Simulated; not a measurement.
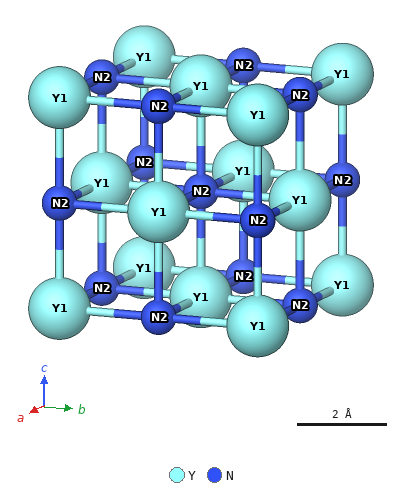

**Figure 1.** The input geometry (ball-and-stick view of the cell 4 times as large as that of the calculation, set on its symmetry axes, seen slightly off an axis; atoms are numbered from 1 in the order of the input).

**Single-point calculation, with input and output: YN**

YN (Fm-3m, 2 atoms in the cell), computed with DFT, HSE06, plane waves, PAW, no spin polarisation (unnamed code).

The structure derives from an entry of the Crystallography Open Database. The geometry comes from this level: r2SCAN. Figures and captions count atoms from 1; the log counts them from 0 in places.

**Input**
```yaml
crystal:
  lattice:
    - [0.0, 2.4480479756, 2.4480479756]
    - [2.4480479756, 0.0, 2.4480479756]
    - [2.4480479756, 2.4480479756, 0.0]
  atoms:
    - { symbol: "Y", position: [0.0, 0.0, 0.0] }
    - { symbol: "N", position: [0.5, 0.5, 0.5] }
kpoints:
  mp_grid: { grid: [6, 6, 6] }
  band_path:
    path:
      - [0.0, 0.0, 0.0]
      - [0.5, 0.0, 0.5]
      - [0.625, 0.25, 0.625]
      - [0.375, 0.375, 0.75]
      - [0.5, 0.5, 0.5]
      - [0.5, 0.25, 0.75]
      - [0.0, 0.5, 0.5]
    npoints: 1
hamiltonian:
  xc: hse06
scf:
  occupations: { method: fixed }
  n_extra_bands: 4
output:
  forces: true
  stress: true
  eigenvalues: true
```

Launched with:
```bash
dft run input.yaml --threads 4 --pin off --max-ram 5529MiB --backend cpu --events-out ev --progress --plain --runs-dir out
```

**What the program printed**
```
Warning: output.stress: scf.convergence.dr2_threshold = 1e-7 eV (the SCF's general default) is looser than the 2e-10 eV advised for a printed stress (1e-10 eV for each atom of the cell: 2). What an SCF threshold leaves in a stress goes as its square root, and in the free energy as the threshold itself, and one threshold admits the most on a small cell: of the crystals measured, under no hybrid functional and no lock of the moments, on runs that ended without the residual-converged pass, on stresses that held no estimate of that error, the worst erred by over 100 MPa in a component at 1e-7 eV an atom and by under 5 at 1e-10. Set scf.convergence.dr2_threshold to 2e-10 eV or tighter. The threshold is an SCF's pass mark: one that does not reach it within its budget of iterations ends unconverged, or closes short of it on a stop that the run arms, and scf.convergence.dr2_threshold's page says what that costs each kind of run
Warning: output.stress: scf.exx.energy_threshold = 1e-6 eV is looser than the 2e-8 eV advised for a stress under a hybrid functional (1e-8 eV for each atom of the cell: 2). Every SCF of the exchange loop can meet its threshold on dr2 while the loop round them stops early: no threshold on dr2 bounds what that leaves in the stress. Set scf.exx.energy_threshold to 2e-8 eV or tighter. The threshold is the loop's pass mark: a loop that does not reach it within its budget of cycles ends unconverged, and scf.exx.energy_threshold's page has the law
scf.n_extra_bands = 4 over 8 filled bands (N_el = 16.0): the run solves 12 bands
Engine: dft, x86_64-unknown-linux-gnu
Pseudopotentials: kind: paw
Pseudopotential: Y, paw, valence charge 11, recommended cutoff 420 eV (normal), Y.paw
Pseudopotential: N, paw, valence charge 5, recommended cutoff 420 eV (normal), N.paw
Functional definition: HSE06
  parameter a = 0.25
  parameter omega = 0.11/bohr
  exchange = pbe_x - a*pbe_x_sr(omega) + a*exact_x_sr(omega)
  correlation = pbe_c
davidson cushion auto → on  (no smearing: the cushion is to keep the highest requested band from converging to the state above it; pin scf.eigensolver.cushion to override)
Crystal: 2 atoms, lattice volume = 29.342 Å³
Basis set: ecut = 420 eV, 537 PW (Γ), exchange–correlation on 48×48×48 points (8 copies of the dense FFT grid, shifted against one another)
Bands: 12, of which v1, the nominal top of the filled ones, is band 8 counted from 1 (7 counted from 0)
Symmetry: 48 space group operations
Space group: Fm-3m (ITA 225), of the structure as read, at distance tolerance 3.1e-5 Å
k-points: 16 of 216
Non-local potential: Y, projectors of the file, l = 0: 3, l = 1: 2, l = 2: 2, l = 3: 1
Non-local potential: N, projectors of the file, l = 0: 2, l = 1: 2, l = 2: 1
PAW form: soft (Blöchl's): semilocal exchange-correlation on the pseudo side does not see the compensation charge
PAW frozen core: Y, regenerated for the run's functional, and the local potential with it (the file was generated under x = pbe(κ = 0.804, μ = 0.2195149727645171), c = pbe(β = 0.06672455060314922))
PAW frozen core: N, regenerated for the run's functional, and the local potential with it (the file was generated under x = pbe(κ = 0.804, μ = 0.2195149727645171), c = pbe(β = 0.06672455060314922))
PAW one-centre angular grid: Y, 590 points (default); XC on 64 Gauss nodes
PAW one-centre angular grid: N, 110 points (default); XC on 64 Gauss nodes
Initial density: superposition of atomic densities (neutral atoms: chi_scale 0, normalization atom), corrected by the library's trained network
Initial wavefunctions: pseudopotential atomic-orbital guess
Functional: x = pbe(κ = 0.804, μ = 0.2195149727645171), c = pbe(β = 0.06672455060314922), warm-up for x = pbe(κ = 0.804, μ = 0.2195149727645171) + 0.25 (exact − pbe) at short range (hse, ω = 0.20786987370883472 Å⁻¹), c = pbe(β = 0.06672455060314922); HSE06 as pw.x's `hse` composes it (authors' and Libxc's form: `xc: wpbeh`)
SCF iter   1: F=—  HF=-4236.070460 eV  |F-HF|=—  |Δ(HF+E_count)|=         —  Δρ=1.60e-3  dr2=9.45e-4  ethr=1.77e-3  ⟨swp⟩=5.1  Hψ=822  notcnv=0
preconditioner: auto → none  [insulator: Δε(μ)=0.202 eV  Ē_g=16.974 eV  n_scr=8 (ndim 8)  ℏωp=25.6 eV  f_vac=0.000]
SCF iter   2: F=—  HF=-4236.070742 eV  |F-HF|=—  |Δ(HF+E_count)|=   2.82e-4  Δρ=1.54e-3  dr2=7.46e-4  ethr=5.91e-6  ⟨swp⟩=4.1  Hψ=689  notcnv=0
iter 3 solved again at ethr=1.45e-7 eV; its pass at ethr=4.66e-6 eV (dr2=2.31e-5 eV) is discarded
SCF iter   3: F=—  HF=-4236.070596 eV  |F-HF|=—  |Δ(HF+E_count)|=   1.46e-4  Δρ=3.36e-4  dr2=2.40e-5  ethr=1.45e-7  ⟨swp⟩=2.9  Hψ=949  notcnv=0
SCF iter   4: F=-4236.070605 eV  HF=-4236.070603 eV  |F-HF|=2.15e-6  |Δ(HF+E_count)|=   7.03e-6  Δρ=8.19e-5  dr2=9.55e-7  ethr=1.45e-7  ⟨swp⟩=3.0  Hψ=534  notcnv=0
SCF 1 stopped early in 4 iterations: F = -4236.070605 eV  dr2 = 9.55e-7
  greatest PAW one-centre occupation: 0.993 electrons in one spin orbital (limit 2), on the Y atom at site 0 (counted from 0), in its partial waves of l = 0
Initial density: handed on by an earlier stage of this run
Initial wavefunctions: those handed on with the density
Functional: x = pbe(κ = 0.804, μ = 0.2195149727645171) + 0.25 (exact − pbe) at short range (hse, ω = 0.20786987370883472 Å⁻¹), c = pbe(β = 0.06672455060314922); HSE06 as pw.x's `hse` composes it (authors' and Libxc's form: `xc: wpbeh`)
Exchange kernel: α = 0.2500, screened, ω = 0.2079 Å⁻¹, Wigner–Seitz truncation, v(0) = 1045.0176 eV·Å³, q-mesh 6×6×6, nearest image of the exchange supercell L = 20.77 Å, pair-density grid 15×15×15, without the augmentation charges, whose exchange is taken in its separable form by FFT convolution over the k-point mesh (sized by the pseudopotential files, 20×20×20 at the most), smooth part of the exact exchange by density-matrix convolution
Frozen-core exchange: fock
SCF iter   1: F=—  HF=-4238.556525 eV  |F-HF|=—  |Δ(HF+E_count)|=         —  Δρ=8.72e-3  dr2=3.74e-2  ethr=5.97e-8  ⟨swp⟩=7.6  Hψ=1164  notcnv=0
preconditioner: auto → none  [insulator: Δε(μ)=1.192 eV  Ē_g=19.181 eV  n_scr=8 (ndim 8)  ℏωp=25.6 eV  f_vac=0.000]
SCF iter   2: F=—  HF=-4238.548473 eV  |F-HF|=—  |Δ(HF+E_count)|=   8.05e-3  Δρ=7.98e-3  dr2=1.66e-2  ethr=5.97e-8  ⟨swp⟩=6.0  Hψ=1046  notcnv=0
SCF iter   3: F=—  HF=-4238.545139 eV  |F-HF|=—  |Δ(HF+E_count)|=   3.33e-3  Δρ=2.25e-3  dr2=2.19e-3  ethr=5.97e-8  ⟨swp⟩=5.1  Hψ=884  notcnv=0
SCF iter   4: F=—  HF=-4238.552338 eV  |F-HF|=—  |Δ(HF+E_count)|=   7.20e-3  Δρ=1.47e-3  dr2=9.65e-4  ethr=5.97e-8  ⟨swp⟩=4.8  Hψ=831  notcnv=0
SCF iter   5: F=—  HF=-4238.552075 eV  |F-HF|=—  |Δ(HF+E_count)|=   2.63e-4  Δρ=3.03e-4  dr2=3.28e-5  ethr=5.97e-8  ⟨swp⟩=4.0  Hψ=724  notcnv=0
SCF iter   6: F=-4238.552161 eV  HF=-4238.552162 eV  |F-HF|=8.36e-7  |Δ(HF+E_count)|=   8.70e-5  Δρ=1.20e-4  dr2=3.12e-6  ethr=5.97e-8  ⟨swp⟩=3.2  Hψ=614  notcnv=0
SCF 2 stopped early in 6 iterations: F = -4238.552161 eV  dr2 = 3.12e-6
  greatest PAW one-centre occupation: 0.995 electrons in one spin orbital (limit 2), on the Y atom at site 0 (counted from 0), in its partial waves of l = 0
hybrid outer 1: dexx = +8.630e-3 eV, tail = 1.50e-5 eV
Exchange kernel: α = 0.2500, screened, ω = 0.2079 Å⁻¹, Wigner–Seitz truncation, v(0) = 1045.0176 eV·Å³, q-mesh 6×6×6, nearest image of the exchange supercell L = 20.77 Å, pair-density grid 15×15×15, without the augmentation charges, whose exchange is taken in its separable form by FFT convolution over the k-point mesh (sized by the pseudopotential files, 20×20×20 at the most), smooth part of the exact exchange by density-matrix convolution
Frozen-core exchange: fock
SCF iter   1: F=—  HF=-4238.552192 eV  |F-HF|=—  |Δ(HF+E_count)|=         —  Δρ=9.06e-5  dr2=1.45e-6  ethr=4.70e-7  ⟨swp⟩=3.0  Hψ=469  notcnv=0
preconditioner: auto → none  [insulator: Δε(μ)=1.094 eV  Ē_g=19.175 eV  n_scr=8 (ndim 8)  ℏωp=25.6 eV  f_vac=0.000]
SCF iter   2: F=—  HF=-4238.552192 eV  |F-HF|=—  |Δ(HF+E_count)|=   3.16e-7  Δρ=2.55e-5  dr2=5.65e-8  ethr=8.76e-9  ⟨swp⟩=3.1  Hψ=542  notcnv=0
SCF iter   3: F=—  HF=-4238.552192 eV  |F-HF|=—  |Δ(HF+E_count)|=   1.63e-7  Δρ=1.52e-5  dr2=6.84e-8  ethr=2.12e-10  ⟨swp⟩=3.9  Hψ=586  notcnv=0
SCF iter   4: F=-4238.552192 eV  HF=-4238.552192 eV  |F-HF|=3.64e-12  |Δ(HF+E_count)|=   1.79e-8  Δρ=4.16e-7  dr2=3.06e-10  ethr=2.12e-10  ⟨swp⟩=3.1  Hψ=531  notcnv=0
SCF 3 converged in 4 iterations: F = -4238.552192 eV  dr2 = 3.06e-10
  Residual-converged pass: ⟨swp⟩=2.9  Hψ=411  notcnv=0  max |occ|·‖R‖ = 2.4e-6 eV (tolerance 2.4e-6 eV)  dr2=3.05e-10  dr2_onsite=9.61e-12  max |Δocc| = 0.0e0
```

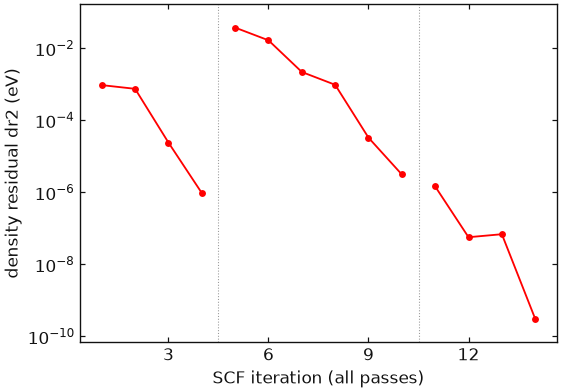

**Figure 2.** Convergence of the self-consistent field: density residual dr2 against the SCF iteration. The run starts with a semilocal functional; after that each stretch between dotted lines is one SCF of the hybrid functional between two exact rebuilds of the exchange operator by the outer loop. Early passes are stopped at a loose threshold. The passes take 4, 6 and 4 iterations.

```
hybrid outer 2: dexx = +2.542e-7 eV, tail = 5.34e-9 eV, Δε = 1.65e-3 eV (about 3.66e-5 eV left of the loop's levels)
NSCF: frozen V_eff on 7 k-points
hybrid SCF converged: 2 outer / 10 inner (+4 warm-up), last move |dexx| = 2.54e-7 eV, tail = 5.34e-9 eV
Stability not checked: this state was not tested for a lower state beside it, because the functional holds exact exchange (a hybrid, or Hartree-Fock), whose exchange loop this test does not read (fock_operator; see scf.lower_state_search)
Free energy (F): -4238.552192 eV
Frozen-core exchange: fock
Harris-Foulkes:  -4238.552192 eV  (|F-HF|=3.64e-12)
Internal energy: -4238.552192 eV  (E = F + TS)
E sigma→0 (E₀):  -4238.552192 eV
Fermi energy:    11.303053 eV
--- Per-component energies (eV) ---
  E_band       = -78.449901
  E_kinetic    = 436.750169
  E_local      = -603.820573  (includes V_loc(G=0)·N_el)
  E_nonlocal   = 93.516094
  E_hartree    = 186.000853
  E_xc         = -188.829343
  E_vxc        = -221.414112  (∫ρ·V_xc dr)
  E_exx        = -40.719624  (= α·E_x^exact, valence–valence)
  E_paw        = -2960.421267  (= ΣΔE_a)
  E_vpaw       = -74.043904  (= ΣTr[D̂ρ^β])
  E_aug_tail   = 0.000096  (compensation charges beyond the density's cutoff)
  E_ewald      = -1160.625856
  E_core_change = -0.402741  (= ΣΔE_core)
  E_smearing   = -0.000000  (= −TS)
  E_closure    = 0.000000  (closes the sum)
  Σ components = -4238.552192   (vs F -4238.552192, Δ=-9.09e-13)
--- Forces (eV/Å), atoms counted from 1 ---
  atom   1  Y     -0.00000000    -0.00000000    -0.00000000
  atom   2  N      0.00000000    -0.00000000    -0.00000000
  max |Σ_I F_I| component: 1.02e-29 eV/Å
--- Stress (GPa, compression-positive) ---
       -1.422502       0.000000      -0.000000
       -0.000000      -1.422502      -0.000000
       -0.000000       0.000000      -1.422502
  P = ⅓ Tr σ = -1.4225 GPa (-14.225 kbar)
--- Band table (eV; the first three rows and the last of 16) ---
  k-point 0: bands = ["-32.2398", "-10.5379", "-10.5379", "-10.5379", "-3.0525", "11.3031", "11.3031", "11.3031", "15.6072", "15.6072", "15.6072", "16.5542"]
  k-point 1: bands = ["-32.2084", "-10.8896", "-10.5581", "-10.5581", "-2.5534", "9.7990", "10.4667", "10.4667", "15.7728", "16.2943", "16.2943", "18.0151"]
  k-point 2: bands = ["-32.1447", "-11.5048", "-10.5980", "-10.5980", "-1.5935", "7.7189", "9.3069", "9.3069", "16.7306", "17.9440", "17.9440", "19.8208"]
  k-point 15: bands = ["-32.0720", "-11.3123", "-11.0298", "-10.9649", "-2.1797", "9.3643", "9.4859", "9.8568", "14.7194", "18.3262", "19.9210", "20.7453"]
```

**File bands.tsv**
```
# k_distance	band_0	band_1	band_2	band_3	band_4	band_5	band_6	band_7	band_8	band_9	band_10	band_11
# fermi_ev = 11.303053
# lock_threshold_ev = 1e-6
# [0, 0, 0] at k_distance = 0.000000
# [0.5, 0, 0.5] at k_distance = 1.283305
# [0.625, 0.25, 0.625] at k_distance = 1.737022
# [0.375, 0.375, 0.75] at k_distance = 2.522883
# [0.5, 0.5, 0.5] at k_distance = 3.308744
# [0.5, 0.25, 0.75] at k_distance = 4.216177
# [0, 0.5, 0.5] at k_distance = 5.650956
# levels_relative_to = fermi_ev
# free_energy_ev = -4238.552192
# largest_residual_norms_ev = 1.128e-3 1.973e-4 2.281e-4 2.287e-4 9.227e-4 5.231e-4 8.920e-4 9.172e-4 1.105e-3 5.565e-4 1.106e-3 8.344e-4
0.000000	-43.542893	-21.840931	-21.840931	-21.840931	-14.355503	0.000000	0.000000	0.000000	4.304166	4.304166	4.304166	5.251136
1.283305	-43.375608	-22.752760	-22.187898	-22.187898	-13.888912	-1.785023	-0.466561	-0.466561	1.094492	8.163514	8.609401	9.431023
1.737022	-43.378482	-22.596276	-22.505891	-22.094062	-13.373797	-2.380872	-1.837004	-1.448004	3.499149	7.670876	8.494887	9.132197
2.522883	-43.378482	-22.596276	-22.505891	-22.094062	-13.373797	-2.380872	-1.837004	-1.448004	3.499149	7.670876	8.494887	9.132197
3.308744	-43.415531	-23.083563	-21.920704	-21.920704	-12.409607	-4.463391	-2.450497	-2.450497	7.127227	7.744219	7.828111	7.828111
4.216177	-43.374843	-22.475373	-22.475373	-22.293835	-13.338516	-2.363179	-1.732099	-1.732099	5.196944	5.196944	8.693492	9.446033
5.650956	-43.375608	-22.752760	-22.187898	-22.187898	-13.888912	-1.785023	-0.466561	-0.466561	1.094492	8.163514	8.609401	9.431023
```

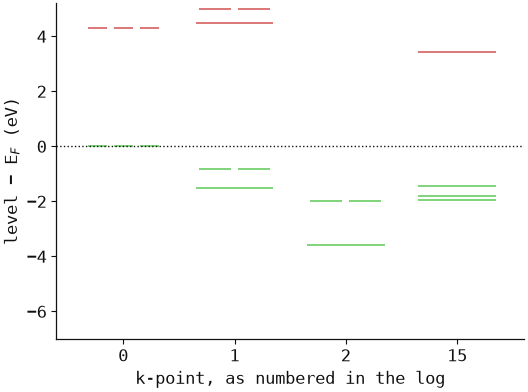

**Figure 3.** Kohn–Sham levels near the Fermi level (dotted) at the few k-points that the log prints; levels within 0.02 eV of each other stand side by side. Among these points the highest filled and lowest empty levels are 3.42 eV apart; the gap on the full mesh, 1.09 eV, has an edge at a point that isn't printed.

**Key numbers**

```json
{"quantity": "outcome", "value": "converged"}
{"quantity": "space group (tolerance 0.01 Å)", "value": "Fm-3m (225)"}
{"quantity": "electrons treated", "value": "16"}
{"quantity": "free energy", "value": "−4238.5522 eV"}
{"quantity": "Fermi energy", "value": "11.303 eV"}
{"quantity": "gap on the k-point mesh", "value": "1.09 eV"}
{"quantity": "pressure", "value": "−1.42 GPa"}
{"quantity": "largest force (length of the vector)", "value": "under 0.001 eV/Å"}
{"quantity": "hardware", "value": "4 threads of Intel Xeon (Sapphire Rapids), 16 GiB of memory available, shared host"}
{"quantity": "wall time", "value": "11 s (CPU time 37 s)"}
{"quantity": "peak memory", "value": "0.92 GiB"}
```

**Remarks**

Warnings of the run: the exchange loop's threshold is looser than advised for the stress; the SCF threshold is looser than advised for the printed stress.
